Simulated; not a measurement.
# Phonon dispersion of LiH by PBE+D3(BJ) and LDA

LiH (space group Fm3̄m, No. 225). Each set was computed in Quantum ESPRESSO at the lattice constants that its functional gives at zero pressure. Both runs share their settings: phonons by finite displacements in a 4 × 4 × 4 supercell.

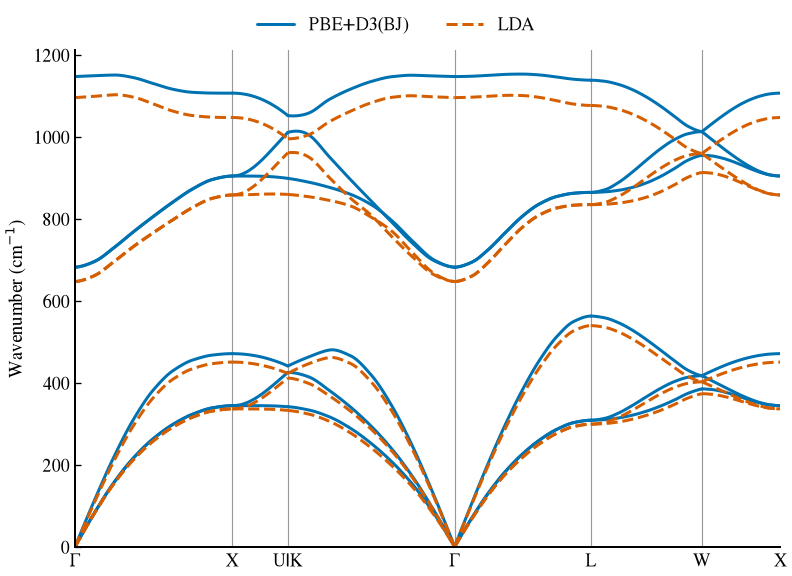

| functional | lattice constants | highest frequency on the path |
| --- | --- | --- |
| PBE+D3(BJ) | a = 3.878 Å | 1153 cm⁻¹ |
| LDA | a = 3.910 Å | 1103 cm⁻¹ |

PBE+D3(BJ) has the smaller cell and the higher top frequency, LDA the larger cell and the lower: 2.5 % more volume goes with a top frequency 4.4 % lower. At X the lowest branch lies at 344 cm⁻¹ (PBE+D3(BJ)) and 336 cm⁻¹ (LDA).

Wall times in the study that this comes from, which may hold more runs than are used here (LiH, cutoff 45 Ry), on shared hosts:

| program | run | level | atoms | k-mesh | supercell | hardware | runs | wall time |
| --- | --- | --- | --- | --- | --- | --- | --- | --- |
| Quantum ESPRESSO's pw.x | SCF | PBE+D3(BJ) | 2 | 8×8×8 | – | 8 MPI ranks of Arm Neoverse V1 | 1 | 1.1 s |
| Quantum ESPRESSO's pw.x | cell relaxation | PBE+D3(BJ) | 2 | 10×10×10 | – | 8 MPI ranks of Arm Neoverse V1 | 1 | 3.4 s |
| Quantum ESPRESSO's pw.x | SCF | PBE+D3(BJ) | 2 | 12×12×12 | – | 8 MPI ranks of Arm Neoverse V1 | 1 | 1.3 s |
| Quantum ESPRESSO's d3hess.x | Hessian of the dispersion term | PBE+D3(BJ) | 2 | 12×12×12 | – | 1 thread of Arm Neoverse V1 | 1 | 2.7 s |
| Quantum ESPRESSO's ph.x | phonons by linear response | PBE+D3(BJ) | 2 | 12×12×12 | – | 8 MPI ranks of Arm Neoverse V1 | 1 | 7.9 s |
| Quantum ESPRESSO's pw.x | SCF | PBE+D3(BJ) | 128 in the unit cell | 2×2×2 | 4×4×4 | 4 MPI ranks of Arm Neoverse V1 | 2 | 14 to 15 min each |
| Quantum ESPRESSO's pw.x | SCF | LDA | 2 | 8×8×8 | – | 8 MPI ranks of Arm Neoverse V1 | 1 | 1.1 s |
| Quantum ESPRESSO's pw.x | cell relaxation | LDA | 2 | 10×10×10 | – | 8 MPI ranks of Arm Neoverse V1 | 1 | 2.8 s |
| Quantum ESPRESSO's pw.x | SCF | LDA | 2 | 12×12×12 | – | 8 MPI ranks of Arm Neoverse V1 | 1 | 1.2 s |
| Quantum ESPRESSO's ph.x | phonons by linear response | LDA | 2 | 12×12×12 | – | 8 MPI ranks of Arm Neoverse V1 | 1 | 6 s |
| Quantum ESPRESSO's pw.x | SCF | LDA | 128 in the unit cell | 2×2×2 | 4×4×4 | 4 MPI ranks of Arm Neoverse V1 | 2 | 13 to 15 min each |

Each time is that of one step. Some steps read the files of earlier runs, which need not all be listed here.

[This study's Quantum ESPRESSO runs used version 7.5.]
